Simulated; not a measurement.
# The crystal structure of Ge

Ge (space group P4₃2₁2, No. 96), a = 5.923 Å and c = 6.999 Å. The picture shows the structure after relaxing cell and atoms with PBEsol.

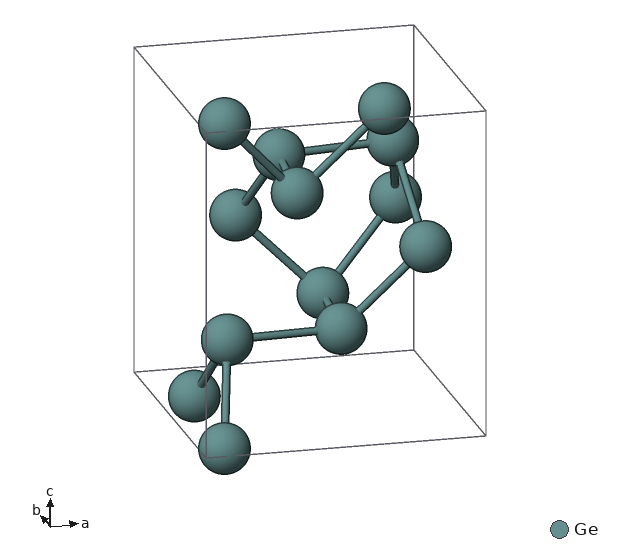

Thin lines mark the conventional cell.

Around each Ge lie four Ge, 2.49–2.51 Å away. Taken together, the bonds run through the whole crystal in three dimensions.

The conventional cell holds 12 formula units in 245.5 Å³, which makes a density of 5.89 g/cm³. Ge normally takes another structure (Fd3̄m).

The underlying crystal structure is not the ambient form of Ge, or its cell was measured under non-ambient conditions.

The run (cell relaxation, PBEsol, Ge, 12 atoms, k-mesh 4×4×4, cutoff 1061.2 eV) took 89 s on 8 threads of Arm Neoverse V2, shared host.
